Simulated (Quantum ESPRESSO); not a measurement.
Run report: Ta2C, band-structure run (part 1 of 3)

Ta2C (3 atoms in the cell), computed with Kohn-Sham DFT of a periodic cell, r2SCAN, SG15 PBE 1.2, no spin polarisation (Quantum ESPRESSO 7.5).

The structure derives from an entry of the Crystallography Open Database.

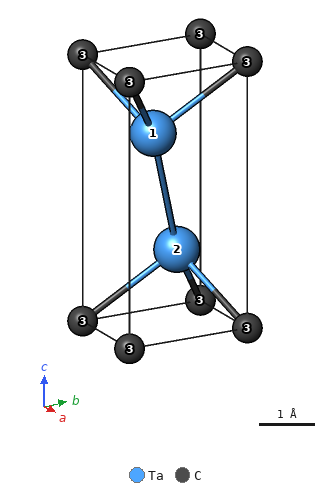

**Figure 1.** The structure (ball-and-stick view of the cell of the calculation, seen slightly off an axis; atoms are numbered from 1 in the order of the input). An atom can appear more than once, as a periodic image.

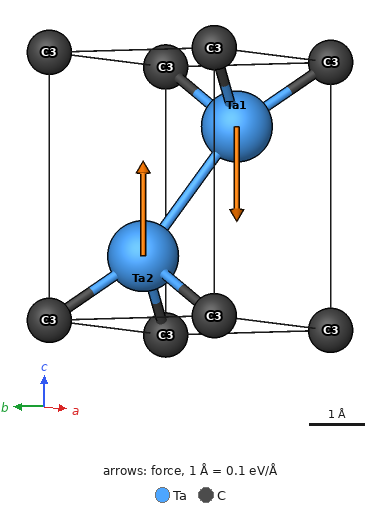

**Figure 2.** Forces on the atoms as orange arrows (ball-and-stick view of the cell of the calculation, seen at an oblique angle; atoms are numbered from 1 in the order of the input). The largest act on Ta1, Ta2 (0.18 eV/Å). The geometry is not a stationary point of this energy.

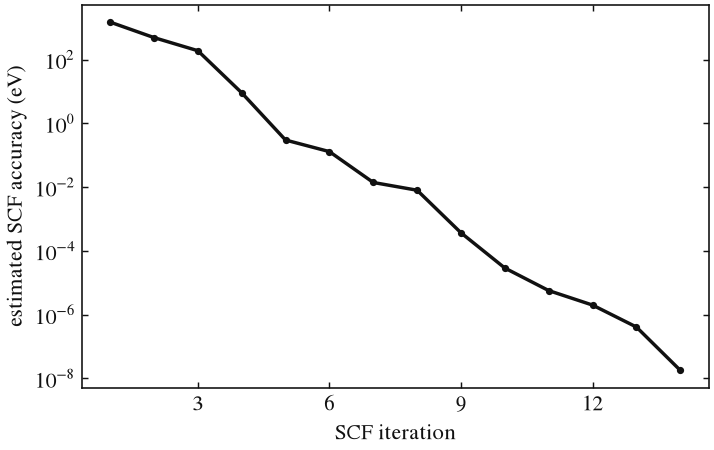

**Figure 3.** Convergence of the self-consistent field: estimated SCF accuracy against the iteration. The field takes 14 iterations in all.

The input that produced these results follows, with the program's output.

**Input**
```
&CONTROL
  calculation = 'scf'
  prefix = 'pwscf'
  outdir = './tmp'
  pseudo_dir = './pseudo'
  tprnfor = .true.
  tstress = .true.
  disk_io = 'low'
/
&SYSTEM
  ibrav = 0
  celldm(1) = 8
  nat = 3
  ntyp = 2
  ecutwfc = 88
  nbnd = 39
  input_dft = 'r2scan'
  occupations = 'smearing'
  smearing = 'fd'
  degauss = 0.00367493
  nosym = .true.
/
&ELECTRONS
  conv_thr = 1d-08
  electron_maxstep = 120
  mixing_beta = 0.5
/
ATOMIC_SPECIES
Ta   180.9479 Ta_ONCV_PBE-1.2.upf
C     12.0110 C_ONCV_PBE-1.2.upf
CELL_PARAMETERS alat
  0.7336625463094   0.0000000000000   0.0000000000000
 -0.3668312731547   0.6353704029058   0.0000000000000
  0.0000000000000   0.0000000000000   1.1684176628561
ATOMIC_POSITIONS crystal
Ta     0.6666666667    0.3333333333    0.7479900000
Ta     0.3333333333    0.6666666667    0.2520100000
C      0.0000000000    0.0000000000    0.0000000000
K_POINTS automatic
6 6 4 0 0 0
```

**File bands.in**
```
&CONTROL
  calculation = 'bands'
  prefix = 'pwscf'
  outdir = './tmp'
  pseudo_dir = './pseudo'
  disk_io = 'low'
  verbosity = 'high'
/
&SYSTEM
  ibrav = 0
  celldm(1) = 8
  nat = 3
  ntyp = 2
  ecutwfc = 88
  nbnd = 39
  input_dft = 'r2scan'
  occupations = 'smearing'
  smearing = 'fd'
  degauss = 0.00367493
  nosym = .true.
/
&ELECTRONS
  conv_thr = 1d-08
  electron_maxstep = 120
  mixing_beta = 0.5
  diago_full_acc = .true.
  startingwfc = 'random'
/
ATOMIC_SPECIES
Ta   180.9479 Ta_ONCV_PBE-1.2.upf
C     12.0110 C_ONCV_PBE-1.2.upf
CELL_PARAMETERS alat
  0.7336625463094   0.0000000000000   0.0000000000000
 -0.3668312731547   0.6353704029058   0.0000000000000
  0.0000000000000   0.0000000000000   1.1684176628561
ATOMIC_POSITIONS crystal
Ta     0.6666666667    0.3333333333    0.7479900000
Ta     0.3333333333    0.6666666667    0.2520100000
C      0.0000000000    0.0000000000    0.0000000000
K_POINTS crystal
60
 0.0000000000  0.0000000000  0.0000000000 1
 0.0714285714  0.0000000000  0.0000000000 1
 0.1428571429  0.0000000000  0.0000000000 1
 0.2142857143  0.0000000000  0.0000000000 1
 0.2857142857  0.0000000000  0.0000000000 1
 0.3571428571  0.0000000000  0.0000000000 1
 0.4285714286  0.0000000000  0.0000000000 1
 0.5000000000  0.0000000000  0.0000000000 1
 0.4583333333  0.0833333333  0.0000000000 1
 0.4166666667  0.1666666667  0.0000000000 1
 0.3750000000  0.2500000000  0.0000000000 1
 0.3333333333  0.3333333333  0.0000000000 1
 0.2962962963  0.2962962963  0.0000000000 1
 0.2592592593  0.2592592593  0.0000000000 1
 0.2222222222  0.2222222222  0.0000000000 1
 0.1851851852  0.1851851852  0.0000000000 1
 0.1481481481  0.1481481481  0.0000000000 1
 0.1111111111  0.1111111111  0.0000000000 1
 0.0740740741  0.0740740741  0.0000000000 1
 0.0370370370  0.0370370370  0.0000000000 1
 0.0000000000  0.0000000000  0.0000000000 1
 0.0000000000  0.0000000000  0.1250000000 1
 0.0000000000  0.0000000000  0.2500000000 1
 0.0000000000  0.0000000000  0.3750000000 1
 0.0000000000  0.0000000000  0.5000000000 1
 0.0625000000  0.0000000000  0.5000000000 1
 0.1250000000  0.0000000000  0.5000000000 1
 0.1875000000  0.0000000000  0.5000000000 1
 0.2500000000  0.0000000000  0.5000000000 1
 0.3125000000  0.0000000000  0.5000000000 1
 0.3750000000  0.0000000000  0.5000000000 1
 0.4375000000  0.0000000000  0.5000000000 1
 0.5000000000  0.0000000000  0.5000000000 1
 0.4666666667  0.0666666667  0.5000000000 1
 0.4333333333  0.1333333333  0.5000000000 1
 0.4000000000  0.2000000000  0.5000000000 1
 0.3666666667  0.2666666667  0.5000000000 1
 0.3333333333  0.3333333333  0.5000000000 1
 0.3030303030  0.3030303030  0.5000000000 1
 0.2727272727  0.2727272727  0.5000000000 1
 0.2424242424  0.2424242424  0.5000000000 1
 0.2121212121  0.2121212121  0.5000000000 1
 0.1818181818  0.1818181818  0.5000000000 1
 0.1515151515  0.1515151515  0.5000000000 1
 0.1212121212  0.1212121212  0.5000000000 1
 0.0909090909  0.0909090909  0.5000000000 1
 0.0606060606  0.0606060606  0.5000000000 1
 0.0303030303  0.0303030303  0.5000000000 1
 0.0000000000  0.0000000000  0.5000000000 1
 0.5000000000  0.0000000000  0.5000000000 1
 0.5000000000  0.0000000000  0.3750000000 1
 0.5000000000  0.0000000000  0.2500000000 1
 0.5000000000  0.0000000000  0.1250000000 1
 0.5000000000  0.0000000000  0.0000000000 1
 0.3333333333  0.3333333333  0.0000000000 1
 0.3333333333  0.3333333333  0.1000000000 1
 0.3333333333  0.3333333333  0.2000000000 1
 0.3333333333  0.3333333333  0.3000000000 1
 0.3333333333  0.3333333333  0.4000000000 1
 0.3333333333  0.3333333333  0.5000000000 1
```

Run as:
```bash
OMP_NUM_THREADS=1 mpirun -n 2 pw.x -nk 2 -in pw.in > pw.out
OMP_NUM_THREADS=1 mpirun -n 2 pw.x -nk 2 -in bands.in > bands.out
```

**The program's output**
```
This program is part of the open-source Quantum ESPRESSO suite
     for quantum simulation of materials; please cite
         "P. Giannozzi et al., J. Phys.:Condens. Matter 21 395502 (2009);
         "P. Giannozzi et al., J. Phys.:Condens. Matter 29 465901 (2017);
         "P. Giannozzi et al., J. Chem. Phys. 152 154105 (2020);
          URL
     in publications or presentations arising from this work. More details at

     IMPORTANT: XC functional enforced from input :
     Exchange-correlation= R2SCAN
                           (   0   0   0   0   0 497 498)
     Any further DFT definition will be discarded
     Please, verify this is what you really want

     K-points division:     npool     =       2
     Subspace diagonalization in iterative solution of the eigenvalue problem:
     a serial algorithm will be used

     G-vector sticks info
     --------------------
     sticks:   dense  smooth     PW     G-vecs:    dense   smooth      PW
     Sum         847     847    253                31117    31117    5455

     Using Slab Decomposition

     bravais-lattice index     =            0
     lattice parameter (alat)  =       8.0000  a.u.
     unit-cell volume          =     278.8633 (a.u.)^3
     number of atoms/cell      =            3
     number of atomic types    =            2
     number of electrons       =        58.00
     number of Kohn-Sham states=           39
     kinetic-energy cutoff     =      88.0000  Ry
     charge density cutoff     =     352.0000  Ry
     scf convergence threshold =      1.0E-08
     mixing beta               =       0.5000
     number of iterations used =            8  plain     mixing
     Exchange-correlation= R2SCAN
                           (   0   0   0   0   0 497 498)

     celldm(1)=   8.000000  celldm(2)=   0.000000  celldm(3)=   0.000000
     celldm(4)=   0.000000  celldm(5)=   0.000000  celldm(6)=   0.000000

     crystal axes: (cart. coord. in units of alat)
               a(1) = (   0.733663   0.000000   0.000000 )
               a(2) = (  -0.366831   0.635370   0.000000 )
               a(3) = (   0.000000   0.000000   1.168418 )

     reciprocal axes: (cart. coord. in units 2 pi/alat)
               b(1) = (  1.363024  0.786943 -0.000000 )
               b(2) = (  0.000000  1.573885  0.000000 )
               b(3) = (  0.000000 -0.000000  0.855858 )

     PseudoPot. # 1 for Ta read from file:
     Ta_ONCV_PBE-1.2.upf
     Pseudo is Norm-conserving, Zval = 27.0
     Generated using ONCVPSP code by D. R. Hamann
     Using radial grid of  602 points,  8 beta functions with:
                l(1) =   0
                l(2) =   0
                l(3) =   1
                l(4) =   1
                l(5) =   2
                l(6) =   2
                l(7) =   3
                l(8) =   3

     PseudoPot. # 2 for C  read from file:
     C_ONCV_PBE-1.2.upf
     Pseudo is Norm-conserving, Zval =  4.0
     Generated using ONCVPSP code by D. R. Hamann
     Using radial grid of  602 points,  4 beta functions with:
                l(1) =   0
                l(2) =   0
                l(3) =   1
                l(4) =   1

     atomic species   valence    mass     pseudopotential
     Ta               27.00   180.94790     Ta( 1.00)
     C                 4.00    12.01100     C ( 1.00)

     No symmetry found

   Cartesian axes

     site n.     atom                  positions (alat units)
         1        Ta     tau(   1) = (   0.3668313   0.2117901   0.8739647  )
         2        Ta     tau(   2) = (  -0.0000000   0.4235803   0.2944529  )
         3        C      tau(   3) = (   0.0000000   0.0000000   0.0000000  )

     number of k points=    76  Fermi-Dirac smearing, width (Ry)=  0.0037
                       cart. coord. in units 2pi/alat
        k(    1) = (   0.0000000   0.0000000   0.0000000), wk =   0.0138889
        k(    2) = (   0.0000000   0.0000000   0.2139646), wk =   0.0277778
        k(    3) = (   0.0000000   0.0000000  -0.4279292), wk =   0.0138889
        k(    4) = (   0.0000000   0.2623142   0.0000000), wk =   0.0277778
        k(    5) = (   0.0000000   0.2623142   0.2139646), wk =   0.0277778
        k(    6) = (   0.0000000   0.2623142  -0.4279292), wk =   0.0277778
        k(    7) = (   0.0000000   0.2623142  -0.2139646), wk =   0.0277778
        k(    8) = (   0.0000000   0.5246284   0.0000000), wk =   0.0277778
        k(    9) = (   0.0000000   0.5246284   0.2139646), wk =   0.0277778
        k(   10) = (   0.0000000   0.5246284  -0.4279292), wk =   0.0277778
        k(   11) = (   0.0000000   0.5246284  -0.2139646), wk =   0.0277778
        k(   12) = (   0.0000000  -0.7869425   0.0000000), wk =   0.0138889
        k(   13) = (   0.0000000  -0.7869425   0.2139646), wk =   0.0277778
        k(   14) = (   0.0000000  -0.7869425  -0.4279292), wk =   0.0138889
        k(   15) = (   0.2271707   0.1311571   0.0000000), wk =   0.0277778
        k(   16) = (   0.2271707   0.1311571   0.2139646), wk =   0.0277778
        k(   17) = (   0.2271707   0.1311571  -0.4279292), wk =   0.0277778
        k(   18) = (   0.2271707   0.1311571  -0.2139646), wk =   0.0277778
        k(   19) = (   0.2271707   0.3934713   0.0000000), wk =   0.0277778
        k(   20) = (   0.2271707   0.3934713   0.2139646), wk =   0.0277778
        k(   21) = (   0.2271707   0.3934713  -0.4279292), wk =   0.0277778
        k(   22) = (   0.2271707   0.3934713  -0.2139646), wk =   0.0277778
        k(   23) = (   0.2271707   0.6557855   0.0000000), wk =   0.0277778
        k(   24) = (   0.2271707   0.6557855   0.2139646), wk =   0.0277778
        k(   25) = (   0.2271707   0.6557855  -0.4279292), wk =   0.0277778
        k(   26) = (   0.2271707   0.6557855  -0.2139646), wk =   0.0277778
        k(   27) = (   0.2271707  -0.6557855   0.0000000), wk =   0.0277778
        k(   28) = (   0.2271707  -0.6557855   0.2139646), wk =   0.0277778
        k(   29) = (   0.2271707  -0.6557855  -0.4279292), wk =   0.0277778
        k(   30) = (   0.2271707  -0.6557855  -0.2139646), wk =   0.0277778
        k(   31) = (   0.2271707  -0.3934713   0.0000000), wk =   0.0277778
        k(   32) = (   0.2271707  -0.3934713   0.2139646), wk =   0.0277778
        k(   33) = (   0.2271707  -0.3934713  -0.4279292), wk =   0.0277778
        k(   34) = (   0.2271707  -0.3934713  -0.2139646), wk =   0.0277778
        k(   35) = (   0.2271707  -0.1311571   0.0000000), wk =   0.0277778
        k(   36) = (   0.2271707  -0.1311571   0.2139646), wk =   0.0277778
        k(   37) = (   0.2271707  -0.1311571  -0.4279292), wk =   0.0277778
        k(   38) = (   0.2271707  -0.1311571  -0.2139646), wk =   0.0277778
        k(   39) = (   0.4543415   0.2623142   0.0000000), wk =   0.0277778
        k(   40) = (   0.4543415   0.2623142   0.2139646), wk =   0.0277778
        k(   41) = (   0.4543415   0.2623142  -0.4279292), wk =   0.0277778
        k(   42) = (   0.4543415   0.2623142  -0.2139646), wk =   0.0277778
        k(   43) = (   0.4543415   0.5246284   0.0000000), wk =   0.0277778
        k(   44) = (   0.4543415   0.5246284   0.2139646), wk =   0.0277778
        k(   45) = (   0.4543415   0.5246284  -0.4279292), wk =   0.0277778
        k(   46) = (   0.4543415   0.5246284  -0.2139646), wk =   0.0277778
        k(   47) = (   0.4543415   0.7869425   0.0000000), wk =   0.0277778
        k(   48) = (   0.4543415   0.7869425   0.2139646), wk =   0.0277778
        k(   49) = (   0.4543415   0.7869425  -0.4279292), wk =   0.0277778
        k(   50) = (   0.4543415   0.7869425  -0.2139646), wk =   0.0277778
        k(   51) = (   0.4543415  -0.5246284   0.0000000), wk =   0.0277778
        k(   52) = (   0.4543415  -0.5246284   0.2139646), wk =   0.0277778
        k(   53) = (   0.4543415  -0.5246284  -0.4279292), wk =   0.0277778
        k(   54) = (   0.4543415  -0.5246284  -0.2139646), wk =   0.0277778
        k(   55) = (   0.4543415  -0.2623142   0.0000000), wk =   0.0277778
        k(   56) = (   0.4543415  -0.2623142   0.2139646), wk =   0.0277778
        k(   57) = (   0.4543415  -0.2623142  -0.4279292), wk =   0.0277778
        k(   58) = (   0.4543415  -0.2623142  -0.2139646), wk =   0.0277778
        k(   59) = (   0.4543415   0.0000000   0.0000000), wk =   0.0277778
        k(   60) = (   0.4543415   0.0000000   0.2139646), wk =   0.0277778
        k(   61) = (   0.4543415   0.0000000  -0.4279292), wk =   0.0277778
        k(   62) = (   0.4543415   0.0000000  -0.2139646), wk =   0.0277778
        k(   63) = (  -0.6815122  -0.3934713   0.0000000), wk =   0.0138889
        k(   64) = (  -0.6815122  -0.3934713   0.2139646), wk =   0.0277778
        k(   65) = (  -0.6815122  -0.3934713  -0.4279292), wk =   0.0138889
        k(   66) = (  -0.6815122  -0.1311571   0.0000000), wk =   0.0277778
        k(   67) = (  -0.6815122  -0.1311571   0.2139646), wk =   0.0277778
        k(   68) = (  -0.6815122  -0.1311571  -0.4279292), wk =   0.0277778
        k(   69) = (  -0.6815122  -0.1311571  -0.2139646), wk =   0.0277778
        k(   70) = (  -0.6815122   0.1311571   0.0000000), wk =   0.0277778
        k(   71) = (  -0.6815122   0.1311571   0.2139646), wk =   0.0277778
        k(   72) = (  -0.6815122   0.1311571  -0.4279292), wk =   0.0277778
        k(   73) = (  -0.6815122   0.1311571  -0.2139646), wk =   0.0277778
        k(   74) = (  -0.6815122  -1.1804138   0.0000000), wk =   0.0138889
        k(   75) = (  -0.6815122  -1.1804138   0.2139646), wk =   0.0277778
        k(   76) = (  -0.6815122  -1.1804138  -0.4279292), wk =   0.0138889

     Dense  grid:    31117 G-vectors     FFT dimensions: (  36,  36,  60)

     WARNING: libxc functional with ID  497 depends
      on external parameters: check the user_guide of
      QE if you need to modify them or to check their
      default values.

     WARNING: libxc functional with ID  498 depends
      on external parameters: check the user_guide of
      QE if you need to modify them or to check their
      default values.

     Initial potential from superposition of free atoms

     starting charge      57.8143, renormalised to      58.0000
     Starting wfcs are random

     Self-consistent Calculation

     iteration #  1     ecut=    88.00 Ry     beta= 0.50
     Davidson diagonalization with overlap
     ethr =  1.00E-02,  avg # of iterations = 10.4

     total energy              =   -1001.70448040 Ry
     estimated scf accuracy    <     108.37476864 Ry

     iteration #  2     ecut=    88.00 Ry     beta= 0.50
     Davidson diagonalization with overlap
     ethr =  1.00E-02,  avg # of iterations =  1.0

     total energy              =   -1002.02154139 Ry
     estimated scf accuracy    <      36.02618456 Ry

     iteration #  3     ecut=    88.00 Ry     beta= 0.50
     Davidson diagonalization with overlap
     ethr =  1.00E-02,  avg # of iterations =  2.0

     total energy              =   -1001.18754693 Ry
     estimated scf accuracy    <      13.64772565 Ry

     iteration #  4     ecut=    88.00 Ry     beta= 0.50
     Davidson diagonalization with overlap
     ethr =  1.00E-02,  avg # of iterations =  2.0

     total energy              =   -1002.31335870 Ry
     estimated scf accuracy    <       0.66705911 Ry

     iteration #  5     ecut=    88.00 Ry     beta= 0.50
     Davidson diagonalization with overlap
     ethr =  1.15E-03,  avg # of iterations =  1.0

     total energy              =   -1002.34196507 Ry
     estimated scf accuracy    <       0.02195958 Ry

     iteration #  6     ecut=    88.00 Ry     beta= 0.50
     Davidson diagonalization with overlap
     ethr =  3.79E-05,  avg # of iterations =  2.7

     total energy              =   -1002.34237245 Ry
     estimated scf accuracy    <       0.00938987 Ry

     iteration #  7     ecut=    88.00 Ry     beta= 0.50
     Davidson diagonalization with overlap
     ethr =  1.62E-05,  avg # of iterations =  1.2

     total energy              =   -1002.34253244 Ry
     estimated scf accuracy    <       0.00105585 Ry

     iteration #  8     ecut=    88.00 Ry     beta= 0.50
     Davidson diagonalization with overlap
     ethr =  1.82E-06,  avg # of iterations =  3.5

     total energy              =   -1002.34255247 Ry
     estimated scf accuracy    <       0.00058522 Ry

     iteration #  9     ecut=    88.00 Ry     beta= 0.50
     Davidson diagonalization with overlap
     ethr =  1.01E-06,  avg # of iterations =  1.0

     total energy              =   -1002.34259659 Ry
     estimated scf accuracy    <       0.00002743 Ry

     iteration # 10     ecut=    88.00 Ry     beta= 0.50
     Davidson diagonalization with overlap
     ethr =  4.73E-08,  avg # of iterations =  1.1

     total energy              =   -1002.34259718 Ry
     estimated scf accuracy    <       0.00000214 Ry

     iteration # 11     ecut=    88.00 Ry     beta= 0.50
     Davidson diagonalization with overlap
     ethr =  3.69E-09,  avg # of iterations =  1.8
```

The r2SCAN band structure behind this (3 atoms in its input) needed 7.6 min of wall time on 2 MPI ranks of Arm Neoverse V2. The host was shared with other jobs, which can slow a run.
